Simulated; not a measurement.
# CaWO4 (I4_1/a): the host for defect calculations

Aim: the runs on the perfect crystal CaWO4 (I4_1/a) that a defect calculation needs first.

Program: an electronic-structure code. Level of theory: plane-wave PAW DFT, PBEsol; single point of the host's primitive cell on a dense mesh, in the first sound run; inputs show where later runs differ. Results are calculated unless marked as measured.

**1. The structure**

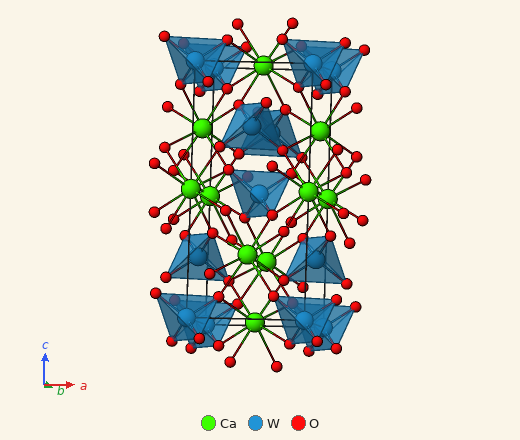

The starting structure, seen slightly off an axis (calcium green, tungsten blue, oxygen red). This picture shows the conventional cell, with its axes. Some periodic images of atoms are drawn too.

**2. Primitive cell on a dense mesh**

A dense mesh gives the host's converged energy, against which the supercell's sampling is tested.

dense/input.yaml

```yaml
crystal:
  lattice:
    - [-2.611520642, 2.611520642, 5.6274002673]
    - [2.611520642, -2.611520642, 5.6274002673]
    - [2.611520642, 2.611520642, -5.6274002673]
  atoms:
    - { symbol: Ca, position: [0.25, 0.75, 0.5] }
    - { symbol: Ca, position: [0.5, 0.5, 0.0] }
    - { symbol: W, position: [0.75, 0.25, 0.5] }
    - { symbol: W, position: [0.0, 0.0, 0.0] }
    - { symbol: O, position: [0.1547145591, 0.7573044927, 0.0859641972] }
    - { symbol: O, position: [0.6713402955, 0.0687503619, 0.9140358028] }
    - { symbol: O, position: [0.5952854409, 0.4926955073, 0.4140358028] }
    - { symbol: O, position: [0.0786597045, 0.1812496381, 0.5859641972] }
    - { symbol: O, position: [0.5073044927, 0.9213402955, 0.1025899336] }
    - { symbol: O, position: [0.8187503619, 0.4047145591, 0.8974100664] }
    - { symbol: O, position: [0.2426955073, 0.3286597045, 0.3974100664] }
    - { symbol: O, position: [0.9312496381, 0.8452854409, 0.6025899336] }
basis:
  ecutwfc: 420
  xc_grid: 2
hamiltonian:
  xc: pbesol
kpoints:
  mp_grid: { grid: [8, 8, 8] }
scf:
  occupations: { method: fermi_dirac, width: 0.01 }
  max_iter: 80
```

On the command line:

```bash
dft run input.yaml --threads 4 --pin off --max-ram 7536MiB --backend cpu --events-out ev --progress --plain --runs-dir out
```

Numbers of over 12 decimals in the logs are rounded to 6 here.

The log of the run:

```text
Engine: dft, x86_64-unknown-linux-gnu
Pseudopotentials: kind: paw
Pseudopotential: Ca, paw, valence charge 10, recommended cutoff 420 eV (normal), Ca.paw
Pseudopotential: W, paw, valence charge 14, recommended cutoff 420 eV (normal), W.paw
Pseudopotential: O, paw, valence charge 6, recommended cutoff 420 eV (normal), O.paw
Functional definition: PBEsol
  exchange = pbesol_x
  correlation = pbesol_c
Crystal: 12 atoms, lattice volume = 153.516 Å³
Basis set: ecut = 420 eV, 3027 PW (Γ), exchange–correlation on 90×90×90 points (8 copies of the dense FFT grid, shifted against one another)
Bands: 60, of which v1, the nominal top of the filled ones, is band 48 counted from 1 (47 counted from 0)
Symmetry: 8 space group operations
Space group: I41/a (ITA 88), of the structure as read, at distance tolerance 5.4e-5 Å
k-points: 78 of 512
Non-local potential: Ca, projectors of the file, l = 0: 3, l = 1: 2, l = 2: 2
Non-local potential: W, projectors of the file, l = 0: 3, l = 1: 2, l = 2: 2, l = 3: 1
Non-local potential: O, projectors of the file, l = 0: 2, l = 1: 2, l = 2: 1
PAW form: soft (Blöchl's): semilocal exchange-correlation on the pseudo side does not see the compensation charge
PAW frozen core: Ca, regenerated for the run's functional, and the local potential with it (the file was generated under x = pbe(κ = 0.804, μ = 0.219515), c = pbe(β = 0.066725))
PAW frozen core: W, regenerated for the run's functional, and the local potential with it (the file was generated under x = pbe(κ = 0.804, μ = 0.219515), c = pbe(β = 0.066725))
PAW frozen core: O, regenerated for the run's functional, and the local potential with it (the file was generated under x = pbe(κ = 0.804, μ = 0.219515), c = pbe(β = 0.066725))
PAW one-centre angular grid: Ca, 110 points (default); XC on 64 Gauss nodes
PAW one-centre angular grid: W, 590 points (default); XC on 64 Gauss nodes
PAW one-centre angular grid: O, 110 points (default); XC on 64 Gauss nodes
Initial density: superposition of atomic densities (neutral atoms: chi_scale 0, normalization atom), corrected by the library's trained network
Initial wavefunctions: pseudopotential atomic-orbital guess
Functional: x = pbesol(κ = 0.804, μ = 0.123457), c = pbesol(β = 0.046)
SCF iter   1: F=—  HF=-28599.360599 eV  |F-HF|=—  |Δ(HF+E_count)|=         —  Δρ=1.62e-2  dr2=3.49e-1  ethr=1.77e-3  ⟨swp⟩=7.5  Hψ=20980  notcnv=0  defer=13
preconditioner: auto → Resta (q_TF=auto, 2.523 Å⁻¹)  ε∞=4.6  [insulator: Δε(μ)=3.918 eV  Ē_g=13.809 eV  σ=0.010 eV  W_gap=1.00  n_scr=36 (ndim 8)  ℏωp=26.1 eV  f_vac=0.038  D(μ)=0.00/eV (n_scr^D=0)  ε∞_Penn≈4.6]
SCF iter   2: F=—  HF=-28599.289335 eV  |F-HF|=—  |Δ(HF+E_count)|=   7.13e-2  Δρ=5.09e-3  dr2=4.57e-2  ethr=3.64e-4  ⟨swp⟩=2.0  Hψ=8000  notcnv=0  defer=624
SCF iter   3: F=—  HF=-28599.280867 eV  |F-HF|=—  |Δ(HF+E_count)|=   8.47e-3  Δρ=1.47e-3  dr2=3.40e-3  ethr=4.76e-5  ⟨swp⟩=2.0  Hψ=6235  notcnv=0  defer=234
automatic band count: iteration 3 solves 55 bands in place of 60: the levels show a gap, and the empty bands left out lie too high to hold charge; the band table lists the bands solved (type scf.n_extra_bands for more)
SCF iter   4: F=—  HF=-28599.280594 eV  |F-HF|=—  |Δ(HF+E_count)|=   2.73e-4  Δρ=3.31e-4  dr2=1.39e-4  ethr=3.54e-6  ⟨swp⟩=3.1  Hψ=7963  notcnv=0  defer=234
SCF iter   5: F=—  HF=-28599.280594 eV  |F-HF|=—  |Δ(HF+E_count)|=   5.38e-7  Δρ=7.03e-5  dr2=8.53e-6  ethr=1.45e-7  ⟨swp⟩=2.1  Hψ=6000  notcnv=0  defer=234
SCF iter   6: F=—  HF=-28599.280598 eV  |F-HF|=—  |Δ(HF+E_count)|=   3.33e-6  Δρ=1.98e-5  dr2=6.70e-7  ethr=8.89e-9  ⟨swp⟩=2.7  Hψ=8036  notcnv=0  defer=234
SCF iter   7: F=-28599.280599 eV  HF=-28599.280599 eV  |F-HF|=3.51e-8  |Δ(HF+E_count)|=   1.27e-6  Δρ=3.91e-6  dr2=2.77e-8  ethr=1.60e-10  ⟨swp⟩=2.3  Hψ=8424  notcnv=0
SCF 1 converged in 7 iterations: F = -28599.280599 eV  dr2 = 2.77e-8
  greatest PAW one-centre occupation: 1.000 electrons in one spin orbital (limit 2), on the W atom at site 3 (counted from 0), in its partial waves of l = 0
SCF converged after 7 iterations
Free energy (F): -28599.280599 eV
Harris-Foulkes:  -28599.280599 eV  (|F-HF|=3.51e-8)
Internal energy: -28599.280599 eV  (E = F + TS)
E sigma→0 (E₀):  -28599.280599 eV
Fermi energy:    9.477459 eV
--- Per-component energies (eV) ---
  E_band       = -781.094404
  E_kinetic    = 2847.399259
  E_local      = -6298.551507  (includes V_loc(G=0)·N_el)
  E_nonlocal   = 519.647530
  E_hartree    = 2189.308791
  E_xc         = -1381.687289
  E_vxc        = -1561.123348  (∫ρ·V_xc dr)
  E_paw        = -19762.963002  (= ΣΔE_a)
  E_vpaw       = -667.106277  (= ΣTr[D̂ρ^β])
  E_aug_tail   = 0.019412  (compensation charges beyond the density's cutoff)
  E_ewald      = -6713.417269
  E_core_change = 0.963476  (= ΣΔE_core)
  E_smearing   = -0.000000  (= −TS)
  E_closure    = -0.000000  (closes the sum)
  Σ components = -28599.280599   (vs F -28599.280599, Δ=0.00e0)
```

Run time: 5.3 s. Hardware: 4 threads of Intel Xeon Platinum 8488C (Sapphire Rapids), shared host; peak memory 0.91 GiB.

Reading the cycles: dr2 is the Hartree energy of the density residual (eV), the measure of convergence; HF is the Harris–Foulkes estimate of the energy, which meets the free energy F at convergence.

**3. Self-consistent run**

This step: plane-wave PAW DFT, PBEsol; single point of the defect-free supercell, a test of its k-points.

System of this step: CaWO4 (I4_1/a). The cell holds 48 atoms: 8 Ca, 8 W and 32 O. Cell: a = 7.386 Å, b = 7.386 Å, c = 11.255 Å, α = 90.0°, β = 90.0°, γ = 90.0°.

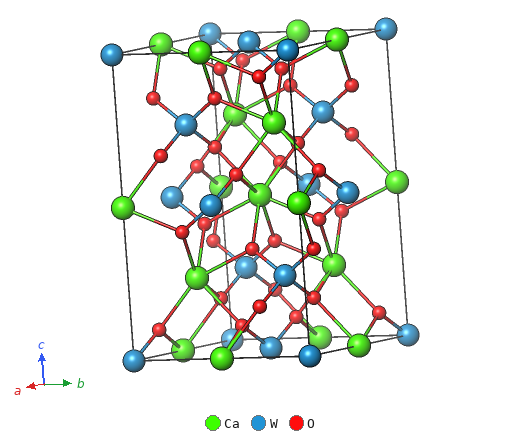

The cell of this step (calcium green, tungsten blue, oxygen red). Bonds to atoms that aren't drawn are left out. Some periodic images of atoms are drawn too.

pristine.sampling/input.yaml

```yaml
crystal:
  lattice:
    - [5.223041284, 5.223041284, 0.0]
    - [-5.223041284, 5.223041284, 0.0]
    - [0.0, 0.0, 11.2548005346]
  atoms:
    - { symbol: Ca, position: [0.25, 0.25, 0.75] }
    - { symbol: Ca, position: [0.25, 0.75, 0.25] }
    - { symbol: Ca, position: [0.75, 0.25, 0.25] }
    - { symbol: Ca, position: [0.75, 0.75, 0.75] }
    - { symbol: Ca, position: [0.0, 0.0, 0.5] }
    - { symbol: Ca, position: [0.0, 0.5, 0.0] }
    - { symbol: Ca, position: [0.5, 0.0, 0.0] }
    - { symbol: Ca, position: [0.5, 0.5, 0.5] }
    - { symbol: W, position: [0.25, 0.25, 0.25] }
    - { symbol: W, position: [0.25, 0.75, 0.75] }
    - { symbol: W, position: [0.75, 0.25, 0.75] }
    - { symbol: W, position: [0.75, 0.75, 0.25] }
    - { symbol: W, position: [0.0, 0.0, 0.0] }
    - { symbol: W, position: [0.0, 0.5, 0.5] }
    - { symbol: W, position: [0.5, 0.0, 0.5] }
    - { symbol: W, position: [0.5, 0.5, 0.0] }
    - { symbol: O, position: [0.0429820986, 0.1987050332, 0.9130274273] }
    - { symbol: O, position: [0.0429820986, 0.6987050332, 0.4130274273] }
    - { symbol: O, position: [0.5429820986, 0.1987050332, 0.4130274273] }
    - { symbol: O, position: [0.5429820986, 0.6987050332, 0.9130274273] }
    - { symbol: O, position: [0.4570179014, 0.3012949668, 0.9130274273] }
    - { symbol: O, position: [0.4570179014, 0.8012949668, 0.4130274273] }
    - { symbol: O, position: [0.9570179014, 0.3012949668, 0.4130274273] }
    - { symbol: O, position: [0.9570179014, 0.8012949668, 0.9130274273] }
    - { symbol: O, position: [0.2070179014, 0.0512949668, 0.3369725727] }
    - { symbol: O, position: [0.2070179014, 0.5512949668, 0.8369725727] }
    - { symbol: O, position: [0.7070179014, 0.0512949668, 0.8369725727] }
    - { symbol: O, position: [0.7070179014, 0.5512949668, 0.3369725727] }
    - { symbol: O, position: [0.2929820986, 0.4487050332, 0.3369725727] }
    - { symbol: O, position: [0.2929820986, 0.9487050332, 0.8369725727] }
    - { symbol: O, position: [0.7929820986, 0.4487050332, 0.8369725727] }
    - { symbol: O, position: [0.7929820986, 0.9487050332, 0.3369725727] }
    - { symbol: O, position: [0.0512949668, 0.2929820986, 0.1630274273] }
    - { symbol: O, position: [0.0512949668, 0.7929820986, 0.6630274273] }
    - { symbol: O, position: [0.5512949668, 0.2929820986, 0.6630274273] }
    - { symbol: O, position: [0.5512949668, 0.7929820986, 0.1630274273] }
    - { symbol: O, position: [0.4487050332, 0.2070179014, 0.1630274273] }
    - { symbol: O, position: [0.4487050332, 0.7070179014, 0.6630274273] }
    - { symbol: O, position: [0.9487050332, 0.2070179014, 0.6630274273] }
    - { symbol: O, position: [0.9487050332, 0.7070179014, 0.1630274273] }
    - { symbol: O, position: [0.1987050332, 0.4570179014, 0.5869725727] }
    - { symbol: O, position: [0.1987050332, 0.9570179014, 0.0869725727] }
    - { symbol: O, position: [0.6987050332, 0.4570179014, 0.0869725727] }
    - { symbol: O, position: [0.6987050332, 0.9570179014, 0.5869725727] }
    - { symbol: O, position: [0.3012949668, 0.0429820986, 0.5869725727] }
    - { symbol: O, position: [0.3012949668, 0.5429820986, 0.0869725727] }
    - { symbol: O, position: [0.8012949668, 0.0429820986, 0.0869725727] }
    - { symbol: O, position: [0.8012949668, 0.5429820986, 0.5869725727] }
basis:
  ecutwfc: 420
  xc_grid: 2
hamiltonian:
  xc: pbesol
kpoints:
  mp_grid: { grid: [1, 1, 1] }
scf:
  occupations: { method: fermi_dirac, width: 0.01 }
  max_iter: 80
```

The log of the run:

```text
[...]
Crystal: 48 atoms, lattice volume = 614.066 Å³
Basis set: ecut = 420 eV, 12061 PW (Γ), exchange–correlation on 100×100×160 points (8 copies of the dense FFT grid, shifted against one another)
Bands: 240, of which v1, the nominal top of the filled ones, is band 192 counted from 1 (191 counted from 0)
Symmetry: 32 space group operations
[...]
k-points: 1
[...]
SCF iter   1: F=—  HF=-114396.663704 eV  |F-HF|=—  |Δ(HF+E_count)|=         —  Δρ=1.52e-2  dr2=1.21e0  ethr=1.77e-3  ⟨swp⟩=6.0  Hψ=1012  notcnv=0  defer=15
[...]
SCF iter   7: F=-114396.385360 eV  HF=-114396.385360 eV  |F-HF|=9.64e-8  |Δ(HF+E_count)|=   2.31e-6  Δρ=3.13e-6  dr2=7.92e-8  ethr=1.60e-10  ⟨swp⟩=2.0  Hψ=418  notcnv=0
SCF 1 converged in 7 iterations: F = -114396.385360 eV  dr2 = 7.92e-8
[...]
SCF converged after 7 iterations
Free energy (F): -114396.385360 eV
[...]
Internal energy: -114396.385360 eV  (E = F + TS)
E sigma→0 (E₀):  -114396.385360 eV
Fermi energy:    9.487228 eV
[...]
```

The job ended after 1.9 s (4 threads; peak memory 0.81 GiB; 6.1 s of CPU time).

Numbers from this step:

```
energy over dense mesh : 0.01535 eV/atom
```

(Continued in part 2 of 3.)

[Logs are printed without paths, hosts, clocks, repeated set-up lines and the standing remarks that a program may print on its own settings, such as how far it seeks lower states.]

[Hosts, paths, dates, database ids (printed as entryN), source tags and the programs' standing remarks are cut or masked in the printed files.]

[Runs of the host that timed out are not shown.]

[For some hosts the program warned that the k-mesh of the response run may be too coarse for force constants and the static dielectric constant; such warnings are not always shown.]
